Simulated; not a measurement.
# Ga2AgAs2 (slab): what the fields show

```cif
data_structure
_symmetry_space_group_name_H-M 'P 1'
_symmetry_Int_Tables_number 1
_cell_length_a 4.0137
_cell_length_b 4.0137
_cell_length_c 21.6701
_cell_angle_alpha 90.000
_cell_angle_beta 90.000
_cell_angle_gamma 90.000
_cell_volume 349.10
loop_
_atom_site_label
_atom_site_type_symbol
_atom_site_fract_x
_atom_site_fract_y
_atom_site_fract_z
_atom_site_occupancy
As1 As 0.00000 0.50000 0.18459 1
Ga1 Ga 0.50000 0.50000 0.25007 1
As2 As 0.50000 0.00000 0.32127 1
Ga2 Ga 0.00000 0.00000 0.38625 1
Ag1 Ag 0.12500 0.25000 0.50162 1
```

A point of a scan over the structure, not its minimum; not relaxed (largest force 0.9 eV/Å); PAW files of the earlier set (soft_1); spin-polarised.

Method: DFT PBE+D3(BJ), scalar-relativistic, plane waves, PAW.

Core electrons are frozen (PAW), and the valence fields are smoothed inside the atomic spheres.

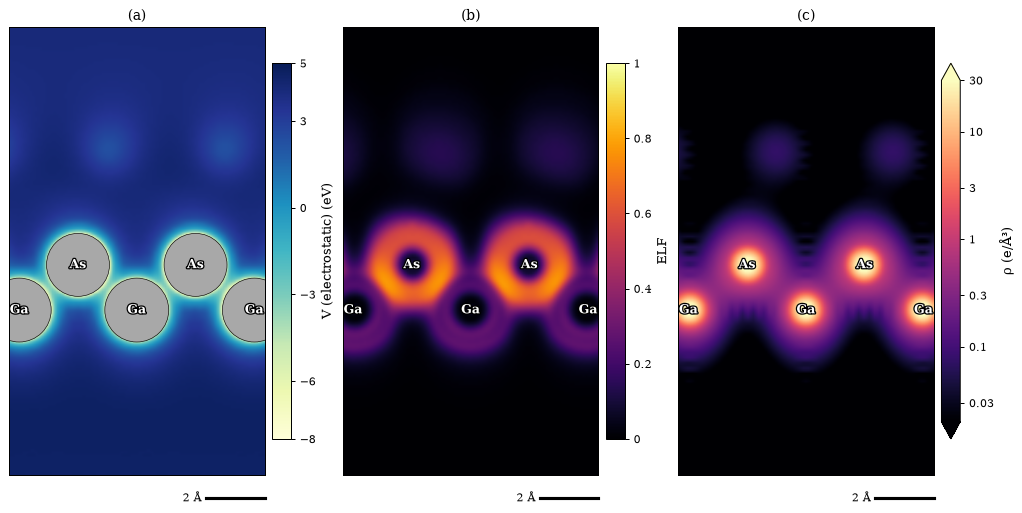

Figure 1. (a) electrostatic potential (local pseudopotential plus Hartree) felt by an electron; (b) electron localisation function; (c) valence charge density (pseudo) on the (100) plane of the calculation cell, a cut from vacuum to vacuum. Grey discs cover the atomic cores in the potential map.

Q: Interpret the plot.

A: The section cuts through Ga and As sites. Ga–As (2.53 Å): the density is about 0.41 e/Å³ at the midpoint; the ELF peaks at about 0.75 between the atoms. The density dies away to nearly zero in the vacuum. Outside the cores the potential energy rises away from the atoms and is highest in the vacuum; its zero is arbitrary.

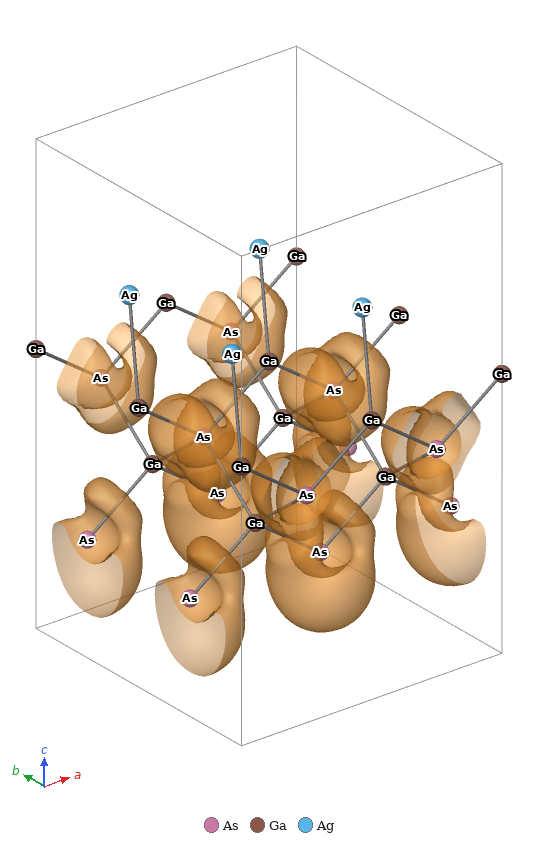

Figure 2. Isosurface of the electron localisation function at 0.6 (orange), seen at an oblique angle. Core shells and regions of very low density are left out. Sticks mark near contacts.

Q: Identify the bonds, lone pairs and shells in this picture.

A: The ELF exceeds this value in two regions on As in which the atom's valence shell and bonds are merged, counted in one cell of 5 atoms. Counts are for one cell; the picture repeats the cell along the surface. Profiles from the grid: Ga–As (2.45 Å): the ELF peaks at about 0.75 between the atoms. Ga–Ag (2.74 Å): the ELF is about 0.35 at the midpoint; no localised pair shows between them.

Q: Metal or insulator at this level of theory?

A: It is gapless in this calculation (a metal or semimetal).

The PBE+D3(BJ) single point behind this (5 atoms in its input) needed 4.9 min of wall time on one thread of Arm Neoverse N1, with a peak memory of 0.9 GiB. Command: `dft run input.yaml --threads 1 --pin off --max-ram 3072MiB --backend cpu --events-out ev --progress --plain --runs-dir out`. The host was shared with other jobs. The program was a development build.
